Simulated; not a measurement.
# B (R-3m): Cu_B, q = 0, part 2 of 2

How does the lattice of B (R-3m) respond to Cu_B at charge 0, and which states lie at the filling edge? The model is a cell of 96 host atoms with 1 B taken out and 1 Cu put in.

Plane-wave PAW DFT, PBEsol; relaxation and single points of a defect supercell.

So far: Set-up; Relaxation, PBEsol.

**3. Single point on the relaxed structure**

Level of this step: plane-wave PAW DFT, PBEsol; single point of a neutral defect supercell on the structure relaxed with PBEsol.

The relaxed structure is kept and the sampling changed to a 2×2×2 shifted mesh. This run also reports how far each state near the gap is spread.

The sampling is now a 2×2×2 shifted mesh.

File q0.point/input.yaml:

```yaml
crystal:
  checkpoint: "../q0.relax.run"
  host: checkpoint
basis:
  ecutwfc: 420
  xc_grid: 2
hamiltonian:
  xc: pbesol
kpoints:
  mp_grid: { grid: [2, 2, 2], shift: [0.5, 0.5, 0.5] }
scf:
  occupations: { method: fermi_dirac, width: 0.01 }
  max_iter: 100
output:
  forces: true
  eigenvalues: true
  charged_corrections:
    epsilon: [10.4, 10.4, 7.74]
    static_epsilon: [10.57, 10.57, 7.78]
    defect_position: [0.610283, 0.610283, 0.315817]
  eigenstates: { localisation: true }
  populations: true
  band_densities: [{ bands: [v1, v1] }, { bands: [c1, c1] }]
  write_density: true
  write_potential: true
  volumetric_format: npy
  elf: true
checkpoint:
  read: "../q0.relax.run"
  write: "../q0.point.run"
  compress: false
  write_wavefunctions: false
  write_every: 100000
```

Run with:

```console
dft run input.yaml --threads 4 --pin off --max-ram 6594MiB --backend cpu --events-out ev --progress --plain --runs-dir out
```

Numbers of over 12 decimals in the logs are rounded to 6 here.

The program printed:

```text
[...]
crystal.checkpoint: the structure is that of <dir>, a `relax` run, at its step 9: its result, under pbesol at a charge of 0 e; 96 atoms read, 0 with a starting moment; crystal.structure_sha256 for this input is
[...]
Crystal: 96 atoms, lattice volume = 686.459 Å³
Basis set: ecut = 420 eV, 13449 PW (Γ), exchange–correlation on 144×144×144 points (8 copies of the dense FFT grid, shifted against one another)
Bands: 248, of which v1, the nominal top of the filled ones, is band 152 counted from 1 (151 counted from 0)
Symmetry: 1 space group operations
[...]
k-points: 4 of 8 (time reversal used)
[...]
Stability of the state it starts from, as read at its close in the unpolarized treatment: not read negative (Ritz values of 1 − χ₀K, real part plus size of imaginary part, from 1.2 to 1.9, by its mixing steps under no symmetry)
[...]
iter 1 solved again at ethr=2.93e-4 eV; its pass at ethr=3.10e-3 eV (dr2=8.90e-1 eV) is discarded
[...]
SCF iter  11: F=-21089.245940 eV  HF=-21089.245941 eV  |F-HF|=4.58e-8  |Δ(HF+E_count)|=   4.77e-8  Δρ=1.08e-6  dr2=5.17e-8  ethr=3.29e-11  ⟨swp⟩=16.8  Hψ=7375  notcnv=0
SCF 1 converged in 11 iterations: F = -21089.245940 eV  dr2 = 5.17e-8
[...]
SCF converged after 11 iterations
Free energy (F): -21089.245940 eV
[...]
Internal energy: -21089.236983 eV  (E = F + TS)
E sigma→0 (E₀):  -21089.241462 eV
Entropy (-TS):   -0.008958 eV (-0.093 meV/atom)
Fermi energy:    9.403716 eV
[...]
--- Forces (eV/Å), atoms counted from 1 ---
  atom   1  B     -0.06279339    -0.02288711    -0.05492723
  atom   2  B      0.00023960    -0.18729121    -0.13813956
  [... 26 atoms left out ...]
  atom  29  B      0.08269815     0.02149396    -0.07942256
  [... 5 atoms left out ...]
  atom  35  B     -0.36761038    -0.15884194     0.14623031
  atom  36  B     -0.20491476     0.21281153     0.06125704
  [... 15 atoms left out ...]
  atom  52  B     -0.08541008     0.02150937    -0.08441403
  [... 5 atoms left out ...]
  atom  58  B      0.36487156    -0.15694431     0.14507806
  [... 1 atom left out ...]
  atom  60  B      0.20514580     0.21452307     0.05952135
  [... 13 atoms left out ...]
  atom  74  B      0.00131050    -0.05374617     0.05689536
  [... 4 atoms left out ...]
  atom  79  B     -0.25473901     0.17586265    -0.11545711
  atom  80  Cu    -0.00337141     0.00330916     0.20800146
  atom  81  B      0.25973856     0.17505168    -0.11713168
  [... 15 atoms left out ...]
  max |Σ_I F_I| component: 2.88e-5 eV/Å
--- Band table (eV) ---
[...]
[... further k-points left out ...]
--- Löwdin populations: 96 sites ---
  site symbol       q [e]
     0      B      3.0331
     1      B      3.0366
  [... 26 atoms left out ...]
    28      B      3.1508
  [... 5 atoms left out ...]
    34      B      3.0677
    35      B      2.9223
  [... 15 atoms left out ...]
    51      B      3.1507
  [... 5 atoms left out ...]
    57      B      3.0681
  [... 1 atom left out ...]
    59      B      2.9223
  [... 13 atoms left out ...]
    73      B      3.1108
  [... 4 atoms left out ...]
    78      B      3.1475
    79     Cu     17.8654
    80      B      3.1476
  [... 15 atoms left out ...]
  spilling = 0.005962 (of n_electrons = 304.000000)
--- Band densities, each state counted as filled ---
  window                                       electrons  max residual (eV)  cut levels
  bands: [v1, v1]                               2.000000             3.8e-9           0
  bands: [c1, c1]                               2.000000             5.3e-5           0
```

It took 57 s on 4 threads of Arm Neoverse V2, shared host; peak memory 3.4 GiB.

Reading the cycles: dr2 is the Hartree energy of the density residual (eV), the measure of convergence; HF is the Harris–Foulkes estimate of the energy, which meets the free energy F at convergence.

Under PBEsol at a 2×2×2 shifted mesh the largest force component on this structure is 0.52 eV/Å, so it isn't at rest in these settings.

From eigenstates.tsv, first k-point; energies on the run's zero. The participation number counts the atoms that a state is spread over, of 96; bands count from 0.

```
spin  band  energy (eV)  occupation  participation  largest share on  share
both   146        8.319        2.00           56.1               B25   0.03
both   147        8.431        2.00           35.8               B78   0.07
both   148        8.564        2.00           40.6               B73   0.03
both   149        8.645        2.00           49.4               B29   0.04
both   150        9.126        2.00           37.3               B92   0.03
both   151        9.403        1.02           20.5              Cu80   0.15
both   152       10.298        0.00           31.6              Cu80   0.09
both   153       10.847        0.00           89.7               B36   0.02
both   154       10.969        0.00           83.2               B84   0.02
both   155       10.990        0.00           77.3               B10   0.02
both   156       11.093        0.00           72.6               B20   0.02
```

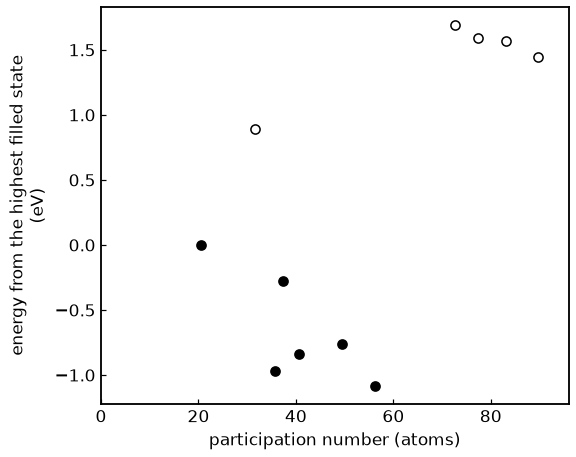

States next to the filling edge at the first k-point: energy against spread. Filled marks are occupied, open marks empty.

Valence electrons by atom (Löwdin), nearest atoms first, with the excess over far atoms of the same element, which can also hold differences between inequivalent host sites (the log counts sites from 0):

```
atom  distance from the centre (Å)  electrons  excess
Cu80                          0.27     17.865       -
 B58                          1.85      3.068   0.092
 B35                          1.86      3.068   0.091
 B74                          1.86      3.111   0.134
 B52                          1.95      3.151   0.174
 B29                          1.96      3.151   0.174
 B81                          2.11      3.148   0.171
 B79                          2.11      3.148   0.171
```

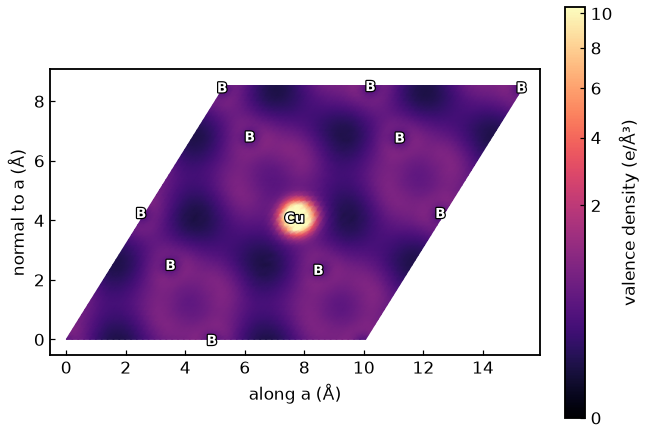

Valence density in the ac plane at fractional y = 0.611, through the centre, with atoms of B and Cu within 0.45 Å of it. It is the smooth field of the valence electrons, not physical close to the nuclei. The colour scale is stretched toward low values.

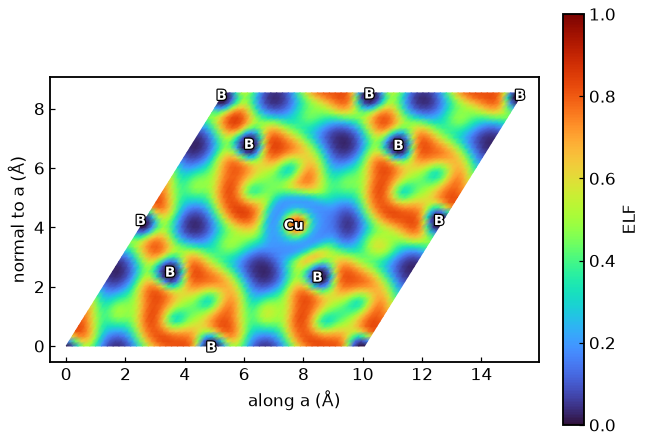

ELF in the ac plane at fractional y = 0.611, through the centre, with atoms of B and Cu within 0.45 Å of it. It is the smooth field of the valence electrons, not physical close to the nuclei.

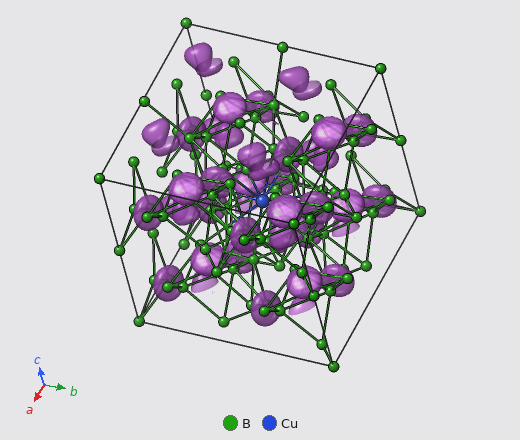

Surface of ELF = 0.85. Bonds to atoms that aren't drawn are left out.

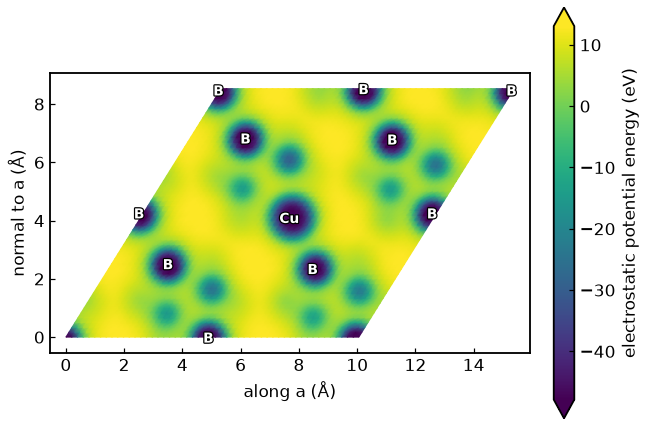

Electrostatic potential energy in the ac plane at fractional y = 0.611, through the centre, with atoms of B and Cu within 0.45 Å of it. With pseudopotentials it is smooth inside the atoms' cores, unlike the true potential.

**4. A twin run**

The first relaxation is repeated from another random start, with a change in its input.

File q0.try1/input.yaml:

```yaml
crystal:
  lattice:
    - [4.87650165, 2.81544954, 8.33311666]
    - [-4.87650165, 2.81544954, 8.33311666]
    - [0.0, -5.63089908, 8.33311666]
  atoms:
    - { symbol: B, position: [0.00530722, 0.32691439, 0.00530722] }
    - { symbol: B, position: [0.00530722, 0.00530722, 0.32691439] }
[... 26 atom lines left out ...]
    - { symbol: B, position: [0.49469278, 0.67308561, 0.49469278] }
[... 5 atom lines left out ...]
    - { symbol: B, position: [0.38920668, 0.68509523, 0.38920668] }
    - { symbol: B, position: [0.38920668, 0.88920668, 0.18509523] }
[... 2 atom lines left out ...]
    - { symbol: B, position: [0.32691439, 0.50530722, 0.50530722] }
[... 12 atom lines left out ...]
    - { symbol: B, position: [0.67308561, 0.49469278, 0.49469278] }
[... 5 atom lines left out ...]
    - { symbol: B, position: [0.68509523, 0.38920668, 0.38920668] }
[... 1 atom line left out ...]
    - { symbol: B, position: [0.88920668, 0.38920668, 0.18509523] }
    - { symbol: B, position: [0.50530722, 0.32691439, 0.50530722] }
[... 12 atom lines left out ...]
    - { symbol: B, position: [0.50530722, 0.50530722, 0.32691439] }
[... 4 atom lines left out ...]
    - { symbol: B, position: [0.61079332, 0.81490477, 0.11079332] }
    - { symbol: Cu, position: [0.61079332, 0.61079332, 0.31490477] }
    - { symbol: B, position: [0.81490477, 0.61079332, 0.11079332] }
[... 14 atom lines left out ...]
    - { symbol: B, position: [0.88920668, 0.88920668, 0.68509523] }
  host:
    repeats: [2, 2, 2]
    atoms:
      - { symbol: B, position: [0.01061443, 0.65382878, 0.01061443] }
      - { symbol: B, position: [0.01061443, 0.01061443, 0.65382878] }
      # ... 10 more atoms of the perfect host
basis:
  ecutwfc: 420
  xc_grid: 2
hamiltonian:
  xc: pbesol
kpoints:
  mp_grid: { grid: [1, 1, 1] }
scf:
  occupations: { method: fixed }
  max_iter: 100
output:
  forces: true
  charged_corrections:
    epsilon: [10.4, 10.4, 7.74]
    static_epsilon: [10.57, 10.57, 7.78]
    defect_position: [0.610283, 0.610283, 0.315817]
relax:
  f_tol: 0.02
  max_steps: 40
  random_displacement: { amplitude: 0.05, seed: 9193 }
  constraints:
    - { sites: [0, 1, 2, 3, 4, 6, 7, 8, 9, 10, 11, 12, 13, 14, 15, 16, 18, 19, 20, 21, 22, 24, 26, 27, 30, 31, 32, 36, 37, 39, 40, 41, 42, 43, 45, 46, 47, 48, 50, 52, 54, 55, 56, 61, 62, 63, 64, 65, 67, 68, 69, 70, 71, 75, 76, 77, 81, 82, 83, 85, 87, 88, 89, 90, 91, 92, 95], fix: xyz }
```

The program printed:

```text
[...]
Crystal: 96 atoms, lattice volume = 686.459 Å³
Basis set: ecut = 420 eV, 13449 PW (Γ), exchange–correlation on 144×144×144 points (8 copies of the dense FFT grid, shifted against one another)
Bands: 248, of which v1, the nominal top of the filled ones, is band 152 counted from 1 (151 counted from 0)
Symmetry: 1 space group operations
k-points: 1
[...]
SCF iter   1: F=—  HF=-21085.108242 eV  |F-HF|=—  |Δ(HF+E_count)|=         —  Δρ=1.01e-2  dr2=1.39e0  ethr=1.77e-3  ⟨swp⟩=5.0  Hψ=1003  notcnv=0  defer=92
[...]
SCF iter   4: F=—  HF=-21084.817697 eV  |F-HF|=—  |Δ(HF+E_count)|=   5.62e-2  Δρ=1.42e-3  dr2=1.26e-2  ethr=1.07e-4  ⟨swp⟩=2.0  Hψ=355  notcnv=0  defer=41
automatic band count: iteration 4 solves 195 bands in place of 248: the levels show a gap, and the empty bands left out lie too high to hold charge; the band table lists the bands solved (type scf.n_extra_bands for more)
SCF iter   5: F=—  HF=-21084.814576 eV  |F-HF|=—  |Δ(HF+E_count)|=   3.12e-3  Δρ=3.37e-4  dr2=7.22e-4  ethr=4.14e-6  ⟨swp⟩=2.0  Hψ=256  notcnv=0  defer=41
[...]
SCF iter   7: F=-21084.814814 eV  HF=-21084.814814 eV  |F-HF|=4.18e-7  |Δ(HF+E_count)|=   1.36e-5  Δρ=3.58e-5  dr2=7.06e-6  ethr=3.29e-9  ⟨swp⟩=3.0  Hψ=746  notcnv=0
SCF 1 converged in 7 iterations: F = -21084.814814 eV  dr2 = 7.06e-6
[...]
relax step   1: F+E_penalty+E_count = -21084.81481373 eV  Δ(F+E_penalty+E_count) = +0.000e0 eV  max|allowed force component| = 1.125e1 eV/Å  Δτ_max = 0.0000 Å  (7 SCF iters, dr2 threshold 1.00e-5 eV, accepted)
[...]
[... 5 atoms left out ...]
  atom  35  B      0.00172378     0.00299194    -0.00175341
  atom  36  B      0.00306884     0.00267131    -0.00026040
  [... 15 atoms left out ...]
  atom  52  B      0.00805483    -0.00074274     0.00546752
  [... 5 atoms left out ...]
  atom  58  B      0.00170270    -0.00015416     0.00040967
  [... 1 atom left out ...]
  atom  60  B     -0.00351006    -0.00017520     0.00088425
  [... 13 atoms left out ...]
  atom  74  B     -0.00106632     0.00502253     0.00014984
  [... 4 atoms left out ...]
  atom  79  B      0.00760277    -0.00010163     0.00102783
  atom  80  Cu     0.00114468     0.00854052    -0.00643903
  atom  81  B     -0.01148447     0.00357483     0.00049181
  [... 15 atoms left out ...]
  max |Σ_I F_I| component: 2.13e-4 eV/Å
--- Band table (eV) ---
[...]
--- Relaxed structure (9 steps of the walk, 8 accepted, 0 SCFs on fresh bases) ---
  F+E_penalty+E_count = -21088.25924977 eV   max|allowed force component| = 1.148e-2 eV/Å
  atoms:
    - { symbol: B, position: [0.005307, 0.32691439, 0.005307] }
    - { symbol: B, position: [0.005307, 0.005307, 0.32691439] }
    [... 26 atoms left out ...]
    - { symbol: B, position: [0.482961, 0.667888, 0.518588] }
    [... 5 atoms left out ...]
    - { symbol: B, position: [0.378384, 0.684116, 0.397395] }
    - { symbol: B, position: [0.394999, 0.879999, 0.188791] }
    [... 15 atoms left out ...]
    - { symbol: B, position: [0.667867, 0.483032, 0.518537] }
    [... 5 atoms left out ...]
    - { symbol: B, position: [0.684062, 0.378501, 0.397298] }
    [... 1 atom left out ...]
    - { symbol: B, position: [0.880044, 0.394964, 0.188756] }
    [... 13 atoms left out ...]
    - { symbol: B, position: [0.498058, 0.498053, 0.334511] }
    [... 4 atoms left out ...]
    - { symbol: B, position: [0.622192, 0.817879, 0.097327] }
    - { symbol: Cu, position: [0.628276, 0.628448, 0.300477] }
    - { symbol: B, position: [0.817895, 0.622102, 0.097421] }
    [... 15 atoms left out ...]
[key lines of the parts left out:]
SCF converged after 3 iterations
Free energy (F): -21088.259250 eV
Fermi energy:    9.733887 eV
```

It took 26 s on 4 threads; peak memory 0.89 GiB.

The run converged with other settings, drawn as a test and not checked for convergence; the results below rest on the first set.

What was changed: neighbours alone relax (within 3.6 A).

Its energy stands 0.199 eV above that of the sound run.

From the caveats of place-levels on the PBEsol run of this state at a 2×2×2 shifted mesh, each cut to its opening words:

- charge 0: its sublattices stand up to 0.0128 Å off the host's, which by the two runs' forces adds about -0.08 eV to its energy against the host's, and moves the band [...]

**5. Results**

```json
{
 "charge": "0",
 "total moment": "none, the run has no spin polarisation",
 "energy gained in the first finished relaxation of this state as set up": "4.71 eV, from the randomly displaced start",
 "largest displacement from the ideal sites": "0.27 Å",
 "neighbours of Cu80": "B 1.94, B 1.94, B 2.01, B 2.01, B 2.02, B 2.02 Å",
 "move of Cu80 off its site": "0.27 Å",
 "states at the filling edge": "filled in part"
}
```

**Reading.** At charge 0 the cell relaxes by 4.71 eV from its start (a figure that depends in part on that start) in its first finished relaxation; after the last one (PBEsol) atoms stand up to 0.27 Å from the ideal sites. place-levels (PBEsol) holds charge 0 at 0 μB (lowest) and 2 μB (0.09 eV over the lowest). The energy fell by 4.710 eV from the randomly displaced start; against the sites as typed, Cu80 ends farthest off, by 0.27 Å, once the mean shift is taken out. Under PBEsol at a 2×2×2 shifted mesh, some levels at the filling edge are filled in part, under a smearing of 0.01 eV. Keep in mind: PBEsol makes the gap too small and tends to spread out bound carriers; force components of up to 0.52 eV/Å remain in a run at the final settings.

[Logs are printed without paths, hosts, clocks, repeated set-up lines and the standing remarks that a program may print on its own settings, such as how far it seeks lower states.]

[Hosts, paths, dates, database ids (printed as entryN), source tags and the programs' standing remarks are cut or masked in the printed files.]

[A defect's name tells the site on which it was built; relaxed atoms can leave that site.]

[For some hosts the program warned that the k-mesh of the response run may be too coarse for force constants and the static dielectric constant; such warnings are not shown here.]
